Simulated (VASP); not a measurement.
# Electronic density of states of PtTe

PtTe in the trigonal space group R3̄m, a = 3.955 Å and c = 19.880 Å. Calculated in VASP with the PBEsol functional (10 × 10 × 10 k-points). The cell was relaxed with PBEsol. Zero is the Fermi level.

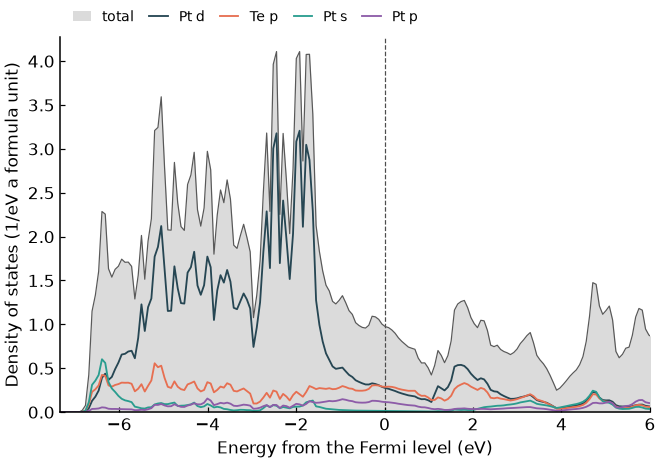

At the Fermi level there are 0.98 states per eV and formula unit. The filled states reach without a break from zero down to about −6.8 eV and hold 14 electrons a formula unit; taken together they are mostly Pt d (about 55 %), then Te p (15 %). Of the uppermost eV alone Pt d makes up only about 35 %. The run's other 2 electrons a formula unit lie deeper. The curves by orbital and the shares of the total count only what lies inside spheres round the atoms; the rest lies between them. Spin–orbit coupling is left out; with Pt and Te in the crystal it would split and shift some of these bands.

Run time: 90 s on 4 MPI ranks of AMD EPYC 9R45 (Zen 5), shared host (VASP, SCF and DOS, PBEsol, TePt, 4 atoms, k-mesh 10×10×10, cutoff 400 eV).
